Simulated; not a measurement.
## MnO: geometry relaxation (part 1 of 3)

System: MnO (P6₃mc, 4 atoms in the cell).
Method: DFT PBE+U, scalar-relativistic, plane waves, PAW, Ueff = 3.9 eV on Mn d, spin-polarised.

The structure derives from an entry of the Crystallography Open Database. Figures and captions count atoms from 1; the log counts them from 0 in places.

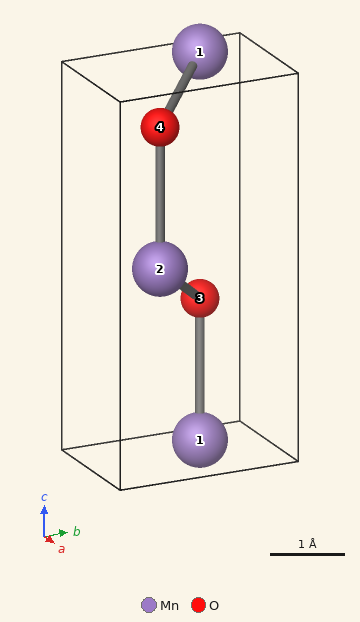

**Figure 1.** The structure as given in the input (ball-and-stick view of the cell of the calculation, seen slightly off an axis; atoms are numbered from 1 in the order of the input). Near neighbours in the crystal (not all of them lie inside the picture): Mn has 4 O at 1.96 to 2.08 Å; O has 4 Mn at 1.96 to 2.08 Å.

Input file
```yaml
crystal:
  lattice:
    - [3.3717001892, 0.0, 0.0]
    - [-1.6858500946, 2.9199780178, 0.0]
    - [0.0, 0.0, 5.3854988179]
  atoms:
    - { symbol: Mn, position: [0.3333333333, 0.6666666667, 0.01096], spin: 4.35 }
    - { symbol: Mn, position: [0.6666666667, 0.3333333333, 0.51096], spin: 4.35 }
    - { symbol: O, position: [0.3333333333, 0.6666666667, 0.37547] }
    - { symbol: O, position: [0.6666666667, 0.3333333333, 0.87547] }
basis:
  ecutwfc: 420
  ecutrho_ratio: 4
kpoints:
  mp_grid: { grid: [10, 10, 6] }
hamiltonian:
  xc: pbe
  hubbard: { sites: [{ species: Mn, l: d, u_eff: 3.9 }] }
scf:
  occupations: { method: gaussian, width: 0.05 }
  lower_state_search: "off"
output:
  forces: true
  stress: true
  eigenvalues: true
  populations: true
magnetization:
  spin_polarized: true
relax:
  f_tol: 0.02
  max_steps: 40
  cell: { stress_tol: 0.2, fix: [volume] }
checkpoint:
  read: start.run
  write: ck
  compress: false
  write_wavefunctions: false
  write_every: 100000
```

Run on 4 threads of Intel Xeon @ 2.50GHz (Skylake/Cascade Lake), 12 GiB of memory available, shared host.

Launched with:
```bash
dft run input.yaml --threads 4 --pin off --max-ram 9216MiB --backend cpu --events-out ev --progress --plain --runs-dir out
```

Log
```
Warning: checkpoint.read: spin seed differs: saved ec351103a324…, current 1c1c3adf6636…; the loaded state replaces the seed-built initial guess (but the starting_ns of a DFT+U solve that opens without the state's occupation matrices), so the run may converge into the producing seed's basin, or, where the symmetry group that follows from this deck's starting moments and starting_ns does not hold the saved magnetisation, lose that magnetisation at its first build. Where atoms have moved since the state was saved, this difference can also decide whether moments are moved with them. A self-consistent run of this deck without the state starts from its starting moments and, under a DFT+U term, its starting_ns
Mn: projections on atomic orbitals take those of the free atom [Ne] 3s2 3p6 3d5 4s2, of charge +0.00 (hamiltonian.pseudopotentials.projection_atoms); the dataset's partial waves leave at most 9.0e-7 of an orbital's norm unspanned inside its sphere
O: projections on atomic orbitals take those of the free atom [He] 2s2 2p4, of charge +0.00 (hamiltonian.pseudopotentials.projection_atoms); the dataset's partial waves leave at most 1.9e-8 of an orbital's norm unspanned inside its sphere
Engine: dft, x86_64-unknown-linux-gnu
Pseudopotentials: kind: paw
Pseudopotential: Mn, paw, valence charge 15, recommended cutoff 420 eV (normal), Mn.paw
Pseudopotential: O, paw, valence charge 6, recommended cutoff 420 eV (normal), O.paw
Functional definition: PBE
  parameter kappa = 0.804
  parameter beta = 0.06672455060314922
  exchange = pbe_x(kappa = kappa, mu = beta*pi^2/3)
  correlation = pbe_c(beta = beta)
Crystal: 4 atoms, lattice volume = 53.022 Å³
Basis set: ecut = 420 eV, 1085 PW (Γ), exchange–correlation on 48×48×72 points (8 copies of the dense FFT grid, shifted against one another)
Bands: 31, of which v1, the nominal top of the filled ones, is band 21 counted from 1 (20 counted from 0)
Symmetry: 12 space group operations
Space group: P63mc (ITA 186), of the structure as read, at distance tolerance 3.8e-5 Å
Magnetic group: BNS 186.203 (UNI 1433), of the structure as read, at distance tolerance 3.8e-5 Å
k-points: 56 of 600 (time reversal used)
Non-local potential: Mn, projectors of the file, l = 0: 3, l = 1: 2, l = 2: 3, l = 3: 1
Non-local potential: O, projectors of the file, l = 0: 2, l = 1: 2, l = 2: 1
PAW form: soft (Blöchl's): semilocal exchange-correlation on the pseudo side does not see the compensation charge
PAW one-centre angular grid: Mn, 590 points (default); XC on 64 Gauss nodes
PAW one-centre angular grid: O, 110 points (default); XC on 64 Gauss nodes
Initial density: read from a saved state, or passed on in memory by an earlier SCF of this step, an earlier step, the calling program or the single point that the run made first
Starting moments: Σ|m| = 8.7 μB on 2 of 4 sites; this step starts from the density that it was given
Initial wavefunctions: pseudopotential atomic-orbital guess
Functional: x = pbe(κ = 0.804, μ = 0.2195149727645171), c = pbe(β = 0.06672455060314922)
iter 1 solved again at ethr=3.40e-8 eV; its pass at ethr=3.10e-3 eV (dr2=1.43e-5 eV) is discarded
SCF iter   1: F=—  HF=-8930.967157 eV  |F-HF|=—  |Δ(HF+E_count)|=         —  Δρ=7.30e-6 (↑4.68e-6 ↓7.30e-6)  dr2=2.08e-8  dr2_m=1.07e-8  M=10.000 μB ∫|m|=10.000 μB  β_m=0.30  ethr=3.40e-8  ⟨swp⟩=3.0  Hψ=22203  notcnv=0
preconditioner: auto → Resta (q_TF=auto, 2.624 Å⁻¹)  ε∞=5.5  [insulator: Δε(μ)=0.093 eV  Ē_g=12.301 eV  σ=0.050 eV  W_gap=0.80  n_scr=22 (ndim 8)  ℏωp=26.0 eV  f_vac=0.037  D(μ)=0.03/eV (n_scr^D=0)  ε∞_Penn≈5.5]
spin=Collinear: Resta preconditioning applied to the charge; magnetization (m = ρ↑ − ρ↓) channel mixes plain (no charge-response kernel on spin).
SCF iter   2: F=-8930.967157 eV  HF=-8930.967157 eV  |F-HF|=8.25e-9  |Δ(HF+E_count)|=   5.52e-9  Δρ=5.35e-6 (↑3.45e-6 ↓5.35e-6)  dr2=1.09e-8  dr2_m=6.16e-9  M=10.000 μB ∫|m|=10.000 μB  ethr=4.95e-11  ⟨swp⟩=5.2  Hψ=11297  notcnv=0
SCF 1 converged in 2 iterations: F = -8930.967157 eV  dr2 = 1.09e-8
  greatest PAW one-centre occupation: 1.004 electrons in one spin orbital (limit 2), on the Mn atom at site 1 (counted from 0), in its partial waves of l = 1
relax step   1: F+E_penalty+E_count = -8930.96715724 eV  Δ(F+E_penalty+E_count) = +0.000e0 eV  max|allowed force component| = 8.648e-1 eV/Å  Δτ_max = 0.0000 Å  P = +10.973 GPa  Ω = 53.022 Å³  fix = [volume]  reactions: volume +10.973 GPa  (2 SCF iters, dr2 threshold 1.00e-7 eV, accepted)
Basis set: ecut = 420 eV, 1087 PW (Γ), exchange–correlation on 48×48×72 points (8 copies of the dense FFT grid, shifted against one another)
Initial density: handed on by an earlier stage of this run
Initial wavefunctions: those handed on with the density
iter 1 solved again at ethr=2.80e-6 eV; its pass at ethr=3.10e-3 eV (dr2=1.18e-3 eV) is discarded
SCF iter   1: F=—  HF=-8931.006352 eV  |F-HF|=—  |Δ(HF+E_count)|=         —  Δρ=1.34e-3 (↑1.34e-3 ↓9.91e-4)  dr2=1.15e-3  dr2_m=3.58e-4  M=10.000 μB ∫|m|=10.000 μB  β_m=0.30  ethr=2.80e-6  ⟨swp⟩=2.0  Hψ=16123  notcnv=0
preconditioner: auto → Resta (q_TF=auto, 2.624 Å⁻¹)  ε∞=5.5  [insulator: Δε(μ)=0.315 eV  Ē_g=12.296 eV  σ=0.050 eV  W_gap=0.65  n_scr=22 (ndim 8)  ℏωp=26.0 eV  f_vac=0.036  D(μ)=0.06/eV (n_scr^D=0)  ε∞_Penn≈5.5]
spin=Collinear: Resta preconditioning applied to the charge; magnetization (m = ρ↑ − ρ↓) channel mixes plain (no charge-response kernel on spin).
SCF iter   2: F=—  HF=-8931.006198 eV  |F-HF|=—  |Δ(HF+E_count)|=   1.54e-4  Δρ=8.97e-4 (↑8.97e-4 ↓7.68e-4)  dr2=5.51e-4  dr2_m=1.97e-4  M=10.000 μB ∫|m|=10.000 μB  β_m=0.64  ethr=2.74e-6  ⟨swp⟩=1.0  Hψ=3472  notcnv=0
SCF iter   3: F=—  HF=-8931.006121 eV  |F-HF|=—  |Δ(HF+E_count)|=   7.72e-5  Δρ=2.06e-4 (↑1.47e-4 ↓2.06e-4)  dr2=3.31e-5  dr2_m=2.76e-6  M=10.000 μB ∫|m|=10.000 μB  β_m=0.66  ethr=1.31e-6  ⟨swp⟩=2.5  Hψ=5364  notcnv=0
SCF iter   4: F=—  HF=-8931.006117 eV  |F-HF|=—  |Δ(HF+E_count)|=   4.09e-6  Δρ=7.29e-5 (↑5.82e-5 ↓7.29e-5)  dr2=4.94e-6  dr2_m=1.43e-7  M=10.000 μB ∫|m|=10.000 μB  β_m=0.68  ethr=7.88e-8  ⟨swp⟩=2.1  Hψ=4871  notcnv=0
SCF iter   5: F=-8931.006116 eV  HF=-8931.006116 eV  |F-HF|=2.40e-9  |Δ(HF+E_count)|=   4.35e-7  Δρ=1.85e-5 (↑1.51e-5 ↓1.85e-5)  dr2=3.81e-7  dr2_m=1.07e-8  M=10.000 μB ∫|m|=10.000 μB  ethr=9.52e-10  ⟨swp⟩=3.6  Hψ=14070  notcnv=0
SCF 2 converged in 5 iterations: F = -8931.006116 eV  dr2 = 3.81e-7
relax step   2: F+E_penalty+E_count = -8931.00611630 eV  Δ(F+E_penalty+E_count) = -3.896e-2 eV  max|allowed force component| = 5.583e-1 eV/Å  Δτ_max = 0.0081 Å  P = +10.556 GPa  Ω = 53.022 Å³  fix = [volume]  reactions: volume +10.556 GPa  (5 SCF iters, dr2 threshold 4.00e-7 eV, accepted)
iter 1 solved again at ethr=1.58e-5 eV; its pass at ethr=3.10e-3 eV (dr2=6.64e-3 eV) is discarded
SCF iter   1: F=—  HF=-8931.039152 eV  |F-HF|=—  |Δ(HF+E_count)|=         —  Δρ=3.34e-3 (↑3.34e-3 ↓2.24e-3)  dr2=7.02e-3  dr2_m=1.80e-3  M=10.000 μB ∫|m|=10.000 μB  β_m=0.30  ethr=1.58e-5  ⟨swp⟩=2.4  Hψ=15389  notcnv=0
preconditioner: auto → Resta (q_TF=auto, 2.624 Å⁻¹)  ε∞=5.5  [insulator: Δε(μ)=0.207 eV  Ē_g=12.296 eV  σ=0.050 eV  W_gap=0.58  n_scr=22 (ndim 8)  ℏωp=26.0 eV  f_vac=0.039  D(μ)=0.06/eV (n_scr^D=0)  ε∞_Penn≈5.5]
spin=Collinear: Resta preconditioning applied to the charge; magnetization (m = ρ↑ − ρ↓) channel mixes plain (no charge-response kernel on spin).
SCF iter   2: F=—  HF=-8931.038352 eV  |F-HF|=—  |Δ(HF+E_count)|=   8.00e-4  Δρ=2.26e-3 (↑2.26e-3 ↓1.70e-3)  dr2=3.42e-3  dr2_m=9.74e-4  M=10.000 μB ∫|m|=10.000 μB  β_m=0.64  ethr=1.58e-5  ⟨swp⟩=1.0  Hψ=3472  notcnv=0
SCF iter   3: F=—  HF=-8931.037932 eV  |F-HF|=—  |Δ(HF+E_count)|=   4.19e-4  Δρ=4.24e-4 (↑2.42e-4 ↓4.24e-4)  dr2=9.23e-5  dr2_m=1.14e-5  M=10.000 μB ∫|m|=10.000 μB  β_m=0.75  ethr=8.14e-6  ⟨swp⟩=2.5  Hψ=6105  notcnv=0
SCF iter   4: F=—  HF=-8931.037955 eV  |F-HF|=—  |Δ(HF+E_count)|=   2.30e-5  Δρ=1.92e-4 (↑1.92e-4 ↓1.80e-4)  dr2=5.05e-5  dr2_m=8.44e-7  M=10.000 μB ∫|m|=10.000 μB  β_m=0.66  ethr=2.20e-7  ⟨swp⟩=2.5  Hψ=5596  notcnv=0
SCF iter   5: F=—  HF=-8931.037944 eV  |F-HF|=—  |Δ(HF+E_count)|=   1.11e-5  Δρ=3.03e-5 (↑2.65e-5 ↓3.03e-5)  dr2=1.19e-6  dr2_m=5.17e-8  M=10.000 μB ∫|m|=10.000 μB  β_m=0.83  ethr=1.20e-7  ⟨swp⟩=2.1  Hψ=4505  notcnv=0
SCF iter   6: F=-8931.037946 eV  HF=-8931.037945 eV  |F-HF|=1.50e-7  |Δ(HF+E_count)|=   1.09e-6  Δρ=1.08e-5 (↑7.64e-6 ↓1.08e-5)  dr2=1.37e-7  dr2_m=3.54e-9  M=10.000 μB ∫|m|=10.000 μB  ethr=9.52e-10  ⟨swp⟩=4.9  Hψ=12730  notcnv=0
SCF 3 converged in 6 iterations: F = -8931.037946 eV  dr2 = 1.37e-7
relax step   3: F+E_penalty+E_count = -8931.03794556 eV  Δ(F+E_penalty+E_count) = -3.183e-2 eV  max|allowed force component| = 1.326e-1 eV/Å  Δτ_max = 0.0221 Å  P = +10.280 GPa  Ω = 53.022 Å³  energy of the carried Pulay correction = -8.276e-17 eV  fix = [volume]  reactions: volume +10.280 GPa  (6 SCF iters, dr2 threshold 4.00e-7 eV, accepted)
iter 1 solved again at ethr=1.13e-5 eV; its pass at ethr=3.10e-3 eV (dr2=4.76e-3 eV) is discarded
SCF iter   1: F=—  HF=-8931.045799 eV  |F-HF|=—  |Δ(HF+E_count)|=         —  Δρ=2.71e-3 (↑2.71e-3 ↓2.03e-3)  dr2=4.79e-3  dr2_m=1.08e-3  M=10.000 μB ∫|m|=10.000 μB  β_m=0.30  ethr=1.13e-5  ⟨swp⟩=2.0  Hψ=16271  notcnv=0
preconditioner: auto → Resta (q_TF=auto, 2.624 Å⁻¹)  ε∞=5.5  [insulator: Δε(μ)=0.141 eV  Ē_g=12.295 eV  σ=0.050 eV  W_gap=0.58  n_scr=22 (ndim 8)  ℏωp=26.0 eV  f_vac=0.043  D(μ)=0.05/eV (n_scr^D=0)  ε∞_Penn≈5.5]
spin=Collinear: Resta preconditioning applied to the charge; magnetization (m = ρ↑ − ρ↓) channel mixes plain (no charge-response kernel on spin).
SCF iter   2: F=—  HF=-8931.045697 eV  |F-HF|=—  |Δ(HF+E_count)|=   1.02e-4  Δρ=1.85e-3 (↑1.85e-3 ↓1.46e-3)  dr2=2.31e-3  dr2_m=5.76e-4  M=10.000 μB ∫|m|=10.000 μB  β_m=0.63  ethr=1.13e-5  ⟨swp⟩=1.0  Hψ=3472  notcnv=0
SCF iter   3: F=—  HF=-8931.045888 eV  |F-HF|=—  |Δ(HF+E_count)|=   1.91e-4  Δρ=3.20e-4 (↑2.12e-4 ↓3.20e-4)  dr2=5.37e-5  dr2_m=7.69e-6  M=10.000 μB ∫|m|=10.000 μB  β_m=0.80  ethr=5.49e-6  ⟨swp⟩=2.4  Hψ=6066  notcnv=0
SCF iter   4: F=—  HF=-8931.045920 eV  |F-HF|=—  |Δ(HF+E_count)|=   3.25e-5  Δρ=1.49e-4 (↑1.49e-4 ↓1.33e-4)  dr2=2.98e-5  dr2_m=4.11e-7  M=10.000 μB ∫|m|=10.000 μB  β_m=0.67  ethr=1.28e-7  ⟨swp⟩=2.5  Hψ=5697  notcnv=0
SCF iter   5: F=—  HF=-8931.045914 eV  |F-HF|=—  |Δ(HF+E_count)|=   6.28e-6  Δρ=2.73e-5 (↑2.49e-5 ↓2.73e-5)  dr2=1.06e-6  dr2_m=5.34e-8  M=10.000 μB ∫|m|=10.000 μB  β_m=0.84  ethr=7.10e-8  ⟨swp⟩=2.1  Hψ=4518  notcnv=0
SCF iter   6: F=-8931.045915 eV  HF=-8931.045915 eV  |F-HF|=1.38e-7  |Δ(HF+E_count)|=   8.65e-7  Δρ=9.36e-6 (↑7.43e-6 ↓9.36e-6)  dr2=1.43e-7  dr2_m=1.62e-9  M=10.000 μB ∫|m|=10.000 μB  ethr=9.52e-10  ⟨swp⟩=4.2  Hψ=12173  notcnv=0
SCF 4 converged in 6 iterations: F = -8931.045915 eV  dr2 = 1.43e-7
  greatest PAW one-centre occupation: 1.004 electrons in one spin orbital (limit 2), on the Mn atom at site 0 (counted from 0), in its partial waves of l = 1
relax step   4: F+E_penalty+E_count = -8931.04591521 eV  Δ(F+E_penalty+E_count) = -7.970e-3 eV  max|allowed force component| = 4.109e-2 eV/Å  Δτ_max = 0.0183 Å  P = +10.217 GPa  Ω = 53.022 Å³  fix = [volume]  reactions: volume +10.217 GPa  (6 SCF iters, dr2 threshold 4.00e-7 eV, accepted)
Basis set: ecut = 420 eV, 1073 PW (Γ), exchange–correlation on 48×48×72 points (8 copies of the dense FFT grid, shifted against one another)
iter 1 solved again at ethr=2.44e-5 eV; its pass at ethr=3.10e-3 eV (dr2=1.02e-2 eV) is discarded
SCF iter   1: F=—  HF=-8931.051400 eV  |F-HF|=—  |Δ(HF+E_count)|=         —  Δρ=3.91e-3 (↑3.91e-3 ↓3.14e-3)  dr2=1.03e-2  dr2_m=2.29e-3  M=10.000 μB ∫|m|=10.000 μB  β_m=0.30  ethr=2.44e-5  ⟨swp⟩=2.1  Hψ=18384  notcnv=0
preconditioner: auto → Resta (q_TF=auto, 2.624 Å⁻¹)  ε∞=5.5  [insulator: Δε(μ)=0.100 eV  Ē_g=12.281 eV  σ=0.050 eV  W_gap=0.57  n_scr=22 (ndim 8)  ℏωp=26.0 eV  f_vac=0.049  D(μ)=0.06/eV (n_scr^D=0)  ε∞_Penn≈5.5]
spin=Collinear: Resta preconditioning applied to the charge; magnetization (m = ρ↑ − ρ↓) channel mixes plain (no charge-response kernel on spin).
SCF iter   2: F=—  HF=-8931.051421 eV  |F-HF|=—  |Δ(HF+E_count)|=   2.07e-5  Δρ=2.72e-3 (↑2.72e-3 ↓2.23e-3)  dr2=5.06e-3  dr2_m=1.23e-3  M=10.000 μB ∫|m|=10.000 μB  β_m=0.64  ethr=2.44e-5  ⟨swp⟩=1.5  Hψ=3956  notcnv=0
SCF iter   3: F=—  HF=-8931.052150 eV  |F-HF|=—  |Δ(HF+E_count)|=   7.29e-4  Δρ=4.95e-4 (↑3.92e-4 ↓4.95e-4)  dr2=1.45e-4  dr2_m=1.38e-5  M=10.000 μB ∫|m|=10.000 μB  β_m=0.74  ethr=1.21e-5  ⟨swp⟩=2.6  Hψ=6362  notcnv=0
SCF iter   4: F=—  HF=-8931.052205 eV  |F-HF|=—  |Δ(HF+E_count)|=   5.57e-5  Δρ=1.98e-4 (↑1.98e-4 ↓1.98e-4)  dr2=4.64e-5  dr2_m=2.00e-6  M=10.000 μB ∫|m|=10.000 μB  β_m=0.78  ethr=3.46e-7  ⟨swp⟩=2.4  Hψ=5686  notcnv=0
SCF iter   5: F=—  HF=-8931.052209 eV  |F-HF|=—  |Δ(HF+E_count)|=   3.14e-6  Δρ=3.64e-5 (↑3.02e-5 ↓3.64e-5)  dr2=2.25e-6  dr2_m=3.68e-8  M=10.000 μB ∫|m|=10.000 μB  β_m=0.89  ethr=1.10e-7  ⟨swp⟩=2.2  Hψ=4788  notcnv=0
SCF iter   6: F=-8931.052210 eV  HF=-8931.052210 eV  |F-HF|=1.88e-7  |Δ(HF+E_count)|=   1.20e-6  Δρ=1.02e-5 (↑9.37e-6 ↓1.02e-5)  dr2=2.12e-7  dr2_m=4.43e-9  M=10.000 μB ∫|m|=10.000 μB  ethr=9.52e-10  ⟨swp⟩=5.8  Hψ=15436  notcnv=0
SCF 5 converged in 6 iterations: F = -8931.052210 eV  dr2 = 2.12e-7
relax step   5: F+E_penalty+E_count = -8931.05220997 eV  Δ(F+E_penalty+E_count) = -6.295e-3 eV  max|allowed force component| = 1.558e-2 eV/Å  Δτ_max = 0.0270 Å  P = +9.873 GPa  Ω = 53.022 Å³  energy of the carried Pulay correction = -2.759e-17 eV  fix = [volume]  reactions: volume +9.873 GPa  (6 SCF iters, dr2 threshold 4.00e-7 eV, accepted)
Basis set: ecut = 420 eV, 1037 PW (Γ), exchange–correlation on 48×48×72 points (8 copies of the dense FFT grid, shifted against one another)
iter 1 solved again at ethr=6.35e-6 eV; its pass at ethr=3.10e-3 eV (dr2=2.67e-3 eV) is discarded
```
